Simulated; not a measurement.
# Single-point calculation, with input and output: InSe

- system: InSe (P-1, 8 atoms in the cell)
- method: DFT PBEsol, scalar-relativistic, plane waves, PAW, PAW set soft_1, no spin polarisation

The structure derives from an entry of the Crystallography Open Database. Figures and captions count atoms from 1; the log counts them from 0 in places.

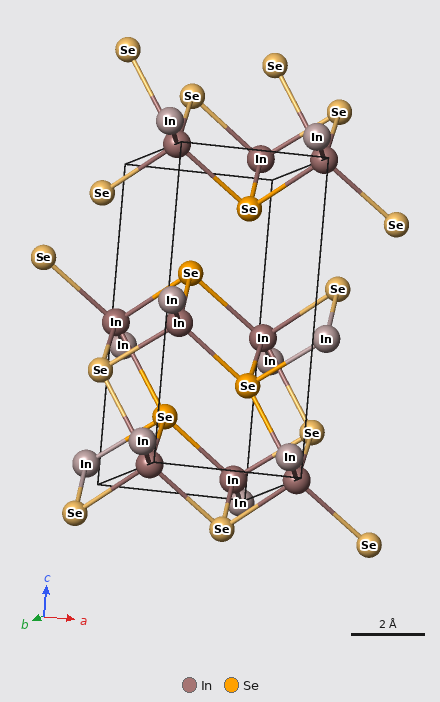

**Figure 1.** The input geometry (ball-and-stick view of the cell of the calculation, seen at an oblique angle; neighbours outside the cell are drawn fainter).

Input file
```yaml
crystal:
  lattice:
    - [0.0, -4.1107370887, 0.0]
    - [-5.8757745962, 2.0553685443, 0.0050495376]
    - [3.2103428449, 0.0, -8.5407466019]
  atoms:
    - { symbol: In, position: [0.1891894499, 0.2721205839, 0.4629833829] }
    - { symbol: In, position: [0.03924902, 0.1847563559, 1.0081429217] }
    - { symbol: In, position: [0.8108105501, 0.7278794161, 0.0370166171] }
    - { symbol: In, position: [0.96075098, 0.8152436441, 0.4918570783] }
    - { symbol: Se, position: [0.2910522035, 0.665409001, 0.2032415782] }
    - { symbol: Se, position: [0.3995830404, 0.7158614868, 0.6593348518] }
    - { symbol: Se, position: [0.7089477965, 0.334590999, 0.2967584218] }
    - { symbol: Se, position: [0.6004169596, 0.2841385132, 0.8406651482] }
basis:
  ecutwfc: 420
kpoints:
  mp_grid: { grid: [8, 8, 4] }
hamiltonian:
  xc: pbesol
  pseudopotentials: { kind: paw, paw: { folder: soft_1 } }
scf:
  occupations: { method: gaussian, width: 0.05 }
output:
  forces: true
  stress: true
  eigenvalues: true
  write_density: true
  write_potential: true
  elf: true
  volumetric_format: npy
```

Run as:
```bash
dft run input.yaml --threads 4 --pin off --max-ram 8192MiB --backend cpu --events-out ev --progress --plain --runs-dir out
```

Log
```
Warning: [file] the record states the generating functional pbe (its physics header spells it `PBE`), which answers neither for hamiltonian.xc's functional nor for the pbesol family's — results may be inconsistent (PPs are generated against a specific XC)
Warning: [file] the record states the generating functional pbe (its physics header spells it `PBE`), which answers neither for hamiltonian.xc's functional nor for the pbesol family's — results may be inconsistent (PPs are generated against a specific XC)
Engine: dft, aarch64-unknown-linux-gnu
Pseudopotentials: kind: paw
Pseudopotential: In, paw, valence charge 13, recommended cutoff 420 eV (normal), [file]
Pseudopotential: Se, paw, valence charge 16, recommended cutoff 420 eV (normal), [file]
Functional definition: PBEsol
  exchange = pbesol_x
  correlation = pbesol_c
Crystal: 8 atoms, lattice volume = 206.225 Å³
Basis set: ecut = 420 eV, 4031 PW (Γ), exchange–correlation on 60×90×128 points (8 copies of the dense FFT grid, shifted against one another)
Bands: 70, of which v1, the nominal top of the filled ones, is band 58 counted from 1 (57 counted from 0)
Symmetry: 2 space group operations
Space group: P-1 (ITA 2), of the structure as read, at distance tolerance 5.9e-5 Å
k-points: 132 of 256
Non-local potential: In, projectors of the file, l = 0: 2, l = 1: 2, l = 2: 2, l = 3: 1
Non-local potential: Se, projectors of the file, l = 0: 2, l = 1: 2, l = 2: 3, l = 3: 1
PAW form: soft (Blöchl's): semilocal exchange-correlation on the pseudo side does not see the compensation charge
PAW frozen core: In, regenerated for the run's functional, and the local potential with it (the file was generated under x = pbe(κ = 0.804, μ = 0.2195149727645171), c = pbe(β = 0.06672455060314922))
PAW frozen core: Se, regenerated for the run's functional, and the local potential with it (the file was generated under x = pbe(κ = 0.804, μ = 0.2195149727645171), c = pbe(β = 0.06672455060314922))
PAW one-centre angular grid: In, 590 points (default); XC on 64 Gauss nodes
PAW one-centre angular grid: Se, 590 points (default); XC on 64 Gauss nodes
Initial density: superposition of atomic densities (chi_scale 0.1, normalization cell, long waves kept (reshape's long-wave potential 0.08 eV rms))
Initial wavefunctions: pseudopotential atomic-orbital guess
Functional: x = pbesol(κ = 0.804, μ = 0.12345679012345678), c = pbesol(β = 0.046)
SCF iter   1: F=—  HF=-43803.804525 eV  |F-HF|=—  |Δ(HF+E_count)|=         —  Δρ=4.08e-2  dr2=5.90e0  ethr=3.10e-3  ⟨swp⟩=6.1  Hψ=35309  notcnv=0  defer=25
preconditioner: auto → Resta (q_TF=auto, 2.479 Å⁻¹)  ε∞=3.4  [insulator: Δε(μ)=0.644 eV  Ē_g=14.476 eV  σ=0.050 eV  W_gap=1.00  n_scr=56 (ndim 8)  ℏωp=22.5 eV  f_vac=0.009  D(μ)=0.00/eV (n_scr^D=0)  ε∞_Penn≈3.4]
SCF iter   2: F=—  HF=-43802.312049 eV  |F-HF|=—  |Δ(HF+E_count)|=    1.49e0  Δρ=1.86e-2  dr2=1.13e0  ethr=3.10e-3  ⟨swp⟩=3.9  Hψ=17122  notcnv=0  defer=691
SCF iter   3: F=—  HF=-43801.915465 eV  |F-HF|=—  |Δ(HF+E_count)|=   3.97e-1  Δρ=3.40e-3  dr2=2.37e-2  ethr=9.78e-4  ⟨swp⟩=4.0  Hψ=17750  notcnv=0  defer=691
SCF iter   4: F=—  HF=-43801.910559 eV  |F-HF|=—  |Δ(HF+E_count)|=   4.91e-3  Δρ=1.12e-3  dr2=3.80e-3  ethr=2.04e-5  ⟨swp⟩=2.0  Hψ=18518  notcnv=0  defer=691
SCF iter   5: F=—  HF=-43801.910728 eV  |F-HF|=—  |Δ(HF+E_count)|=   1.69e-4  Δρ=3.76e-4  dr2=4.01e-4  ethr=3.28e-6  ⟨swp⟩=2.0  Hψ=16205  notcnv=0  defer=691
SCF iter   6: F=—  HF=-43801.910796 eV  |F-HF|=—  |Δ(HF+E_count)|=   6.88e-5  Δρ=1.00e-4  dr2=2.95e-5  ethr=3.46e-7  ⟨swp⟩=2.0  Hψ=16205  notcnv=0  defer=691
SCF iter   7: F=—  HF=-43801.910816 eV  |F-HF|=—  |Δ(HF+E_count)|=   2.01e-5  Δρ=2.91e-5  dr2=2.16e-6  ethr=2.54e-8  ⟨swp⟩=2.0  Hψ=16452  notcnv=0  defer=691
SCF iter   8: F=—  HF=-43801.910818 eV  |F-HF|=—  |Δ(HF+E_count)|=   1.88e-6  Δρ=7.25e-6  dr2=1.73e-7  ethr=1.86e-9  ⟨swp⟩=2.0  Hψ=13565  notcnv=0  defer=691
SCF iter   9: F=-43801.910818 eV  HF=-43801.910818 eV  |F-HF|=2.03e-9  |Δ(HF+E_count)|=   1.02e-7  Δρ=2.02e-6  dr2=1.15e-8  ethr=8.62e-11  ⟨swp⟩=15.2  Hψ=65120  notcnv=0
SCF 1 converged in 9 iterations: F = -43801.910818 eV  dr2 = 1.15e-8
  greatest PAW one-centre occupation: 1.000 electrons in one spin orbital (limit 2), on the Se atom at site 6 (counted from 0), in its partial waves of l = 2
```

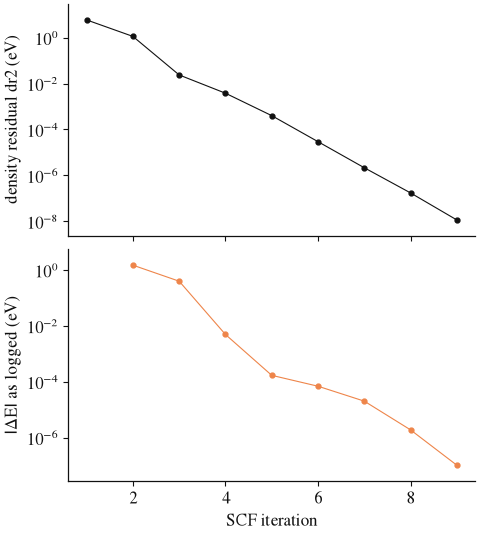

**Figure 2.** Convergence of the self-consistent field: density residual dr2 and size of the energy change against the SCF iteration. The residual falls at every step.

```
SCF converged after 9 iterations
Free energy (F): -43801.910818 eV
Harris-Foulkes:  -43801.910818 eV  (|F-HF|=2.03e-9)
Internal energy: -43801.910818 eV  (E = F + TS)
E sigma→0 (E₀):  -43801.910818 eV
Fermi energy:    8.780084 eV
--- Per-component energies (eV) ---
  E_band       = -1676.807118
  E_kinetic    = 1319.901898
  E_local      = -15654.731424  (includes V_loc(G=0)·N_el)
  E_nonlocal   = -96.056448
  E_hartree    = 7670.014791
  E_xc         = -906.786011
  E_vxc        = -722.021088  (∫ρ·V_xc dr)
  E_paw        = -24895.940032  (= ΣΔE_a)
  E_vpaw       = -1863.930066  (= ΣTr[D̂ρ^β])
  E_aug_tail   = -0.000965  (compensation charges beyond the density's cutoff)
  E_ewald      = -11243.290049
  E_core_change = 4.977421  (= ΣΔE_core)
  E_smearing   = -0.000000  (= −TS)
  E_closure    = -0.000000  (closes the sum)
  Σ components = -43801.910818   (vs F -43801.910818, Δ=0.00e0)
--- Forces (eV/Å), atoms counted from 1 ---
  atom   1  In     0.44285726     0.21091717    -0.15127861
  atom   2  In    -0.17257348    -0.16705448     0.46035133
  atom   3  In    -0.44285726    -0.21091717     0.15127861
  atom   4  In     0.17257348     0.16705448    -0.46035133
  atom   5  Se    -0.59066972    -0.55661372     0.45916407
  atom   6  Se    -0.01200212    -0.02050431    -0.07216876
  atom   7  Se     0.59066972     0.55661372    -0.45916407
  atom   8  Se     0.01200212     0.02050431     0.07216876
  max |Σ_I F_I| component: 3.82e-17 eV/Å
--- Stress (GPa, compression-positive) ---
        2.201477       0.904957      -0.186915
        0.904957       1.628942      -1.317756
       -0.186915      -1.317756       2.333883
  P = ⅓ Tr σ = 2.0548 GPa (20.548 kbar)
--- Band table (eV; the first three rows and the last of 132) ---
  k-point 0: bands = ["-39.0651", "-39.0618", "-39.0564", "-39.0538", "-39.0426", "-39.0410", "-39.0196", "-39.0195", "-39.0162", "-39.0151", "-38.8287", "-38.8259", "-38.8204", "-38.8197", "-38.8025", "-38.8019", "-38.7768", "-38.7767", "-38.7731", "-38.7730", "-6.3401", "-6.2529", "-6.1343", "-6.1342", "-5.9286", "-5.9203", "-5.8945", "-5.8888", "-5.8673", "-5.8625", "-5.8462", "-5.8340", "-5.8133", "-5.8125", "-5.7424", "-5.7371", "-5.7350", "-5.7132", "-5.6067", "-5.5876", "-5.5115", "-4.1978", "-4.1198", "-3.2075", "1.8997", "2.8770", "3.6817", "4.2688", "4.6248", "5.4264", "5.9064", "5.9871", "6.4561", "6.6150", "6.8355", "6.8637", "7.2852", "7.9509", "9.1456", "10.6207", "11.0642", "11.7600", "11.8237", "12.0320", "12.6012", "13.1146", "13.5248", "13.8018", "14.0290", "14.9649"]
  k-point 1: bands = ["-39.0651", "-39.0618", "-39.0564", "-39.0538", "-39.0426", "-39.0410", "-39.0196", "-39.0195", "-39.0162", "-39.0151", "-38.8287", "-38.8259", "-38.8204", "-38.8197", "-38.8025", "-38.8019", "-38.7768", "-38.7767", "-38.7731", "-38.7730", "-6.3417", "-6.2560", "-6.1358", "-6.1319", "-5.9282", "-5.9204", "-5.8956", "-5.8893", "-5.8681", "-5.8620", "-5.8469", "-5.8345", "-5.8141", "-5.8121", "-5.7403", "-5.7376", "-5.7305", "-5.7137", "-5.6104", "-5.5794", "-5.4696", "-4.5155", "-3.7790", "-3.2727", "2.0201", "2.8849", "3.6358", "4.0071", "4.5403", "5.4970", "5.5850", "6.1135", "6.5248", "6.6731", "6.8926", "7.2059", "7.5182", "7.7641", "9.4793", "10.2093", "10.8817", "11.1841", "11.9652", "12.3058", "12.8718", "12.9401", "13.4765", "14.1742", "14.5755", "14.8061"]
  k-point 2: bands = ["-39.0651", "-39.0618", "-39.0564", "-39.0538", "-39.0426", "-39.0410", "-39.0196", "-39.0195", "-39.0162", "-39.0151", "-38.8287", "-38.8259", "-38.8204", "-38.8197", "-38.8025", "-38.8019", "-38.7768", "-38.7767", "-38.7731", "-38.7730", "-6.3434", "-6.2589", "-6.1363", "-6.1309", "-5.9279", "-5.9203", "-5.8973", "-5.8895", "-5.8662", "-5.8635", "-5.8475", "-5.8350", "-5.8140", "-5.8124", "-5.7394", "-5.7379", "-5.7264", "-5.7142", "-5.6130", "-5.5740", "-5.4141", "-4.6830", "-3.4884", "-3.4489", "2.2020", "2.7992", "3.6279", "3.7443", "4.7217", "5.0381", "5.5365", "6.2203", "6.7948", "6.8405", "6.9265", "7.1768", "7.6072", "7.9015", "9.9138", "10.0439", "10.4067", "10.6173", "12.1295", "12.3718", "12.8359", "13.3508", "13.9738", "14.1163", "14.4858", "14.7207"]
  k-point 131: bands = ["-39.0645", "-39.0618", "-39.0565", "-39.0540", "-39.0426", "-39.0410", "-39.0196", "-39.0194", "-39.0157", "-39.0154", "-38.8287", "-38.8258", "-38.8205", "-38.8197", "-38.8025", "-38.8019", "-38.7768", "-38.7767", "-38.7730", "-38.7729", "-6.3409", "-6.2894", "-6.2059", "-6.1930", "-6.0951", "-6.0485", "-5.9504", "-5.9469", "-5.8748", "-5.8604", "-5.8422", "-5.8210", "-5.8040", "-5.7729", "-5.7643", "-5.7591", "-5.6965", "-5.6897", "-5.5429", "-5.5406", "-4.2730", "-3.8390", "-3.5106", "-3.4302", "1.5121", "2.5426", "2.6347", "3.1250", "4.6706", "4.6922", "4.9103", "5.4221", "6.2153", "6.4306", "6.5446", "6.7853", "7.2473", "7.3492", "9.9413", "10.1971", "11.0637", "11.1420", "11.3258", "12.1231", "13.2986", "13.6422", "13.8982", "14.0204", "14.4747", "14.8606"]
```

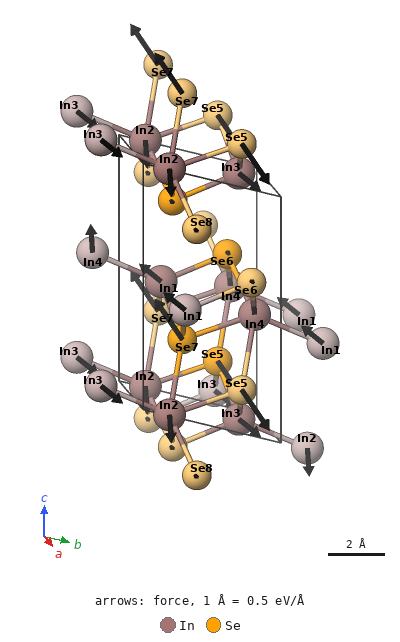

**Figure 3.** Forces on the atoms as black arrows (ball-and-stick view of the cell of the calculation, seen slightly off an axis; neighbours outside the cell are drawn fainter; atoms are numbered from 1 in the order of the input). The largest act on Se5, Se7 (0.93 eV/Å); In2, In4 (0.52 eV/Å); In1, In3 (0.51 eV/Å). The geometry is not a stationary point of this energy.

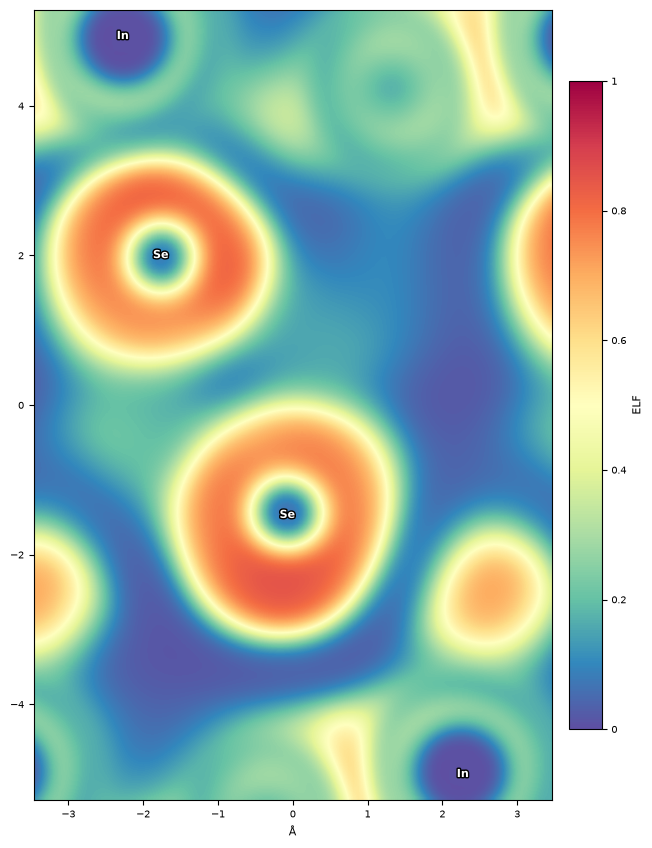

**Figure 4.** Electron localisation function on the (101) plane of the conventional cell. Atoms in the plane: In and Se. In–Se (2.97 Å): the ELF peaks at about 0.80 in the valence shell of Se, 0.9 Å from its nucleus, and drops to about 0.15 between the two atoms. Core electrons are frozen (PAW), so the fields are smoothed inside the atomic spheres.

Summary

- outcome: converged
- space group (tolerance 0.01 Å): P-1 (2)
- electrons treated: 116
- free energy: −43801.9108 eV
- Fermi energy: 8.780 eV
- gap on the k-point mesh: 0.73 eV
- pressure: 2.05 GPa
- largest force (length of the vector): 0.932 eV/Å
- hardware: 4 threads of Arm Neoverse V2, 24 GiB of memory available, shared host
- wall time: 34 s (CPU time 2.2 min)
- peak memory: 1.5 GiB

Notes

The program warns: the PAW datasets were made with another functional.
